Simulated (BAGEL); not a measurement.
# PBE0/aug-cc-pVDZ (density fitting with qzvpp-jkfit) run of CH2F2 (difluoromethane)

What is the energy change on altering one bond length of CH2F2 (difluoromethane) at PBE0/aug-cc-pVDZ (density fitting with qzvpp-jkfit)? 

The calculation is run with BAGEL 1.2.2.

16 further runs of the same task are left out: 16 set aside as unsound or not needed.

**Experimental background.**

NIST CCCBDB quotes, for the gas: dipole moment 1.97 D.

How close the calculation comes is told below.

## 1. Starting point

CH2F2 has 5 atoms, charge 0, and is taken as a singlet. SMILES: `FCF`. The shape is that of a PBE0-D4/def2-TZVP optimisation.

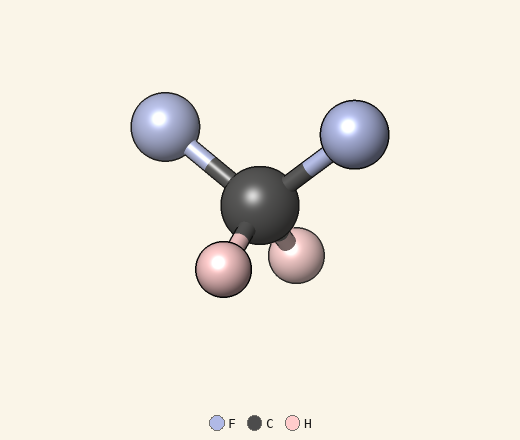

Viewed from a chosen angle; fluorine light blue, carbon dark grey, hydrogen pink.

## 2. The energy at PBE0/aug-cc-pVDZ (density fitting with qzvpp-jkfit)

calc.json

```json
{ "bagel" : [

{
  "title" : "molecule",
  "basis" : "aug-cc-pvdz.json",
  "df_basis" : "qzvpp-jkfit",
  "angstrom" : true,
  "geometry" : [
    { "atom" : "F", "xyz" : [   -1.073300,    0.191200,    0.698300 ] },
    { "atom" : "C", "xyz" : [    0.010100,   -0.016900,   -0.082300 ] },
    { "atom" : "F", "xyz" : [    1.090500,   -0.179200,    0.713200 ] },
    { "atom" : "H", "xyz" : [   -0.142700,   -0.932900,   -0.659500 ] },
    { "atom" : "H", "xyz" : [    0.165300,    0.864200,   -0.711100 ] }
  ]
},
{
  "title" : "ks",
  "xc_func" : "pbe0"
},
{
  "title" : "print",
  "file" : "orbitals.molden",
  "orbitals" : true
}

]}
```

The basis set aug-cc-pVDZ is read from a file made from the Basis Set Exchange's data (not shown).

On the command line:

```console
$ BAGEL_NUM_THREADS=1 BAGEL calc.json > calc.out
```

The program printed:

```text
* using 1 threads per process

  ===============================================================
  ===============================================================

  *** Geometry ***

  { "atom" : "F", "xyz" : [     -2.028243,      0.361316,      1.319596 ] },
  { "atom" : "C", "xyz" : [      0.019086,     -0.031936,     -0.155524 ] },
  { "atom" : "F", "xyz" : [      2.060746,     -0.338639,      1.347753 ] },
  { "atom" : "H", "xyz" : [     -0.269664,     -1.762926,     -1.246274 ] },
  { "atom" : "H", "xyz" : [      0.312372,      1.633101,     -1.343784 ] },

  Number of auxiliary basis functions:      265

  Since a DF basis is specified, we compute 2- and 3-index integrals:
    o Being stored without compression. Storage requirement is 0.016 GB

  Number of basis functions:       87
  Number of electrons      :       26

    * METHOD: MOLECULE                             0.07

  *** Kohn-Sham DFT ***

    * Removing 7492 points whose weight is below 1.00e-10
    * Grid points: 67038

  === Nuclear Repulsion ===
    77.4682105308

       - DIIS with orbital gradients will be used.

  === KS iteration (pbe0 / aug-cc-pvdz.json) ===
      0       -219.27207748          0.10332033           0.21
      1       -187.58879428          0.24485233           0.21
      2       -222.02720528          0.12767787           0.31
      3       -236.83567163          0.07158234           0.20
      4       -238.60756943          0.02606607           0.20
      5       -238.72564567          0.01192552           0.22
      6       -238.77896255          0.00241731           0.22
      7       -238.78101018          0.00024691           0.22
      8       -238.78102605          0.00005002           0.20
      9       -238.78102691          0.00000415           0.21
     10       -238.78102692          0.00000142           0.20
     11       -238.78102692          0.00000071           0.20
     12       -238.78102692          0.00000022           0.20
     13       -238.78102692          0.00000013           0.20
     14       -238.78102692          0.00000003           0.21
     15       -238.78102692          0.00000000           0.20
    * SCF iteration converged.

    * Permanent dipole moment:
           (   -0.001410,     0.021771,     0.748590) a.u.

    * METHOD: KS                                   3.77

    * METHOD: PRINT                                0.03

  ===============================================================
```

Wall time 4.5 s (1 thread of AMD EPYC 9R14 (Zen 4), shared host); peak memory 0.28 GiB.

## 3. The distorted shape

calc.json

```json
{ "bagel": [

{
  "title": "molecule",
  "basis": "aug-cc-pvdz.json",
  "df_basis": "qzvpp-jkfit",
  "angstrom": "true",
  "geometry": [
    { "atom": "F", "xyz": [      -1.259544,      -0.866143,       1.452876 ] },
    { "atom": "C", "xyz": [      -0.176144,      -1.074243,       0.672276 ] },
    { "atom": "F", "xyz": [       0.904256,      -1.236543,       1.467776 ] },
    { "atom": "H", "xyz": [      -0.328944,      -1.990243,       0.095076 ] },
    { "atom": "H", "xyz": [       0.165300,       0.864200,      -0.711100 ] }
  ]
},

{
  "title": "ks",
  "xc_func": "pbe0"
},

{
  "title": "print",
  "file": "orbitals.molden",
  "orbitals": "true"
}

]}
```

The basis set aug-cc-pVDZ is read from a file made from the Basis Set Exchange's data (not shown).

On the command line:

```console
$ BAGEL_NUM_THREADS=1 BAGEL calc.json > calc.out
```

The program printed:

```text
* using 1 threads per process

  ===============================================================
  ===============================================================

  *** Geometry ***

  { "atom" : "F", "xyz" : [     -2.380193,     -1.636773,      2.745538 ] },
  { "atom" : "C", "xyz" : [     -0.332864,     -2.030025,      1.270418 ] },
  { "atom" : "F", "xyz" : [      1.708796,     -2.336728,      2.773695 ] },
  { "atom" : "H", "xyz" : [     -0.621614,     -3.761014,      0.179668 ] },
  { "atom" : "H", "xyz" : [      0.312372,      1.633101,     -1.343784 ] },

  Number of auxiliary basis functions:      265

  Since a DF basis is specified, we compute 2- and 3-index integrals:
    o Being stored without compression. Storage requirement is 0.016 GB

  Number of basis functions:       87
  Number of electrons      :       26

    * METHOD: MOLECULE                             0.07

  *** Kohn-Sham DFT ***

    * Removing 6322 points whose weight is below 1.00e-10
    * Grid points: 68208

  === Nuclear Repulsion ===
    74.0490949383

       - DIIS with orbital gradients will be used.

  === KS iteration (pbe0 / aug-cc-pvdz.json) ===
      0       -219.49793450          0.09972243           0.21
      1       -180.34389875          0.19525704           0.20
      2       -222.63660156          0.11499695           0.23
      3       -237.09790435          0.05190438           0.24
      4       -237.87978093          0.04347538           0.19
      5       -238.59507508          0.00364832           0.21
      6       -238.58263300          0.00590414           0.23
      7       -238.60505492          0.00098243           0.23
      8       -238.60541958          0.00058772           0.23
      9       -238.60556402          0.00012556           0.24
     10       -238.60557478          0.00001435           0.23
     11       -238.60557490          0.00000334           0.26
     12       -238.60557490          0.00000056           0.20
     13       -238.60557490          0.00000009           0.20
     14       -238.60557490          0.00000005           0.21
     15       -238.60557490          0.00000002           0.19
     16       -238.60557490          0.00000000           0.20
    * SCF iteration converged.

    * Permanent dipole moment:
           (    0.088683,     0.527775,     0.244825) a.u.

    * METHOD: KS                                   4.04

    * METHOD: PRINT                                0.02

  ===============================================================
```

It took 4.8 s on 1 thread of AMD EPYC 9R14 (Zen 4), shared host; peak memory 0.28 GiB.

## 4. Summary of results

At PBE0/aug-cc-pVDZ (density fitting with qzvpp-jkfit):

| quantity | value |
| --- | --- |
| first shape: total energy | -238.78103 Eh |
| first shape: dipole moment | 1.90 D |
| first shape: HOMO energy | -9.94 eV |
| first shape: LUMO energy | 0.04 eV |
| first shape: HOMO–LUMO gap | 9.98 eV |
| distorted shape: total energy | -238.60557 Eh |
| distorted shape: dipole moment | 1.50 D |
| distorted shape: HOMO energy | -7.62 eV |
| distorted shape: LUMO energy | -3.70 eV |
| distorted shape: HOMO–LUMO gap | 3.92 eV |
| energy change with the C2–H5 bond stretched from 1.094 to 2.406 Å | 4.774 eV |

In words: One bond (distorted shape) is far stretched, which a spin-restricted single reference describes badly; a broken-symmetry solution may lie lower. With the C2–H5 bond stretched from 1.094 to 2.406 Å the energy rises by 4.77 eV (461 kJ/mol). The first shape isn't relaxed at this level, so the change isn't measured from a minimum. A restricted reference can't describe the breaking bond well at this length. Experiment gives 1.97 D for the dipole moment (NIST CCCBDB), so the computed value is 0.07 D (3 %) too low.
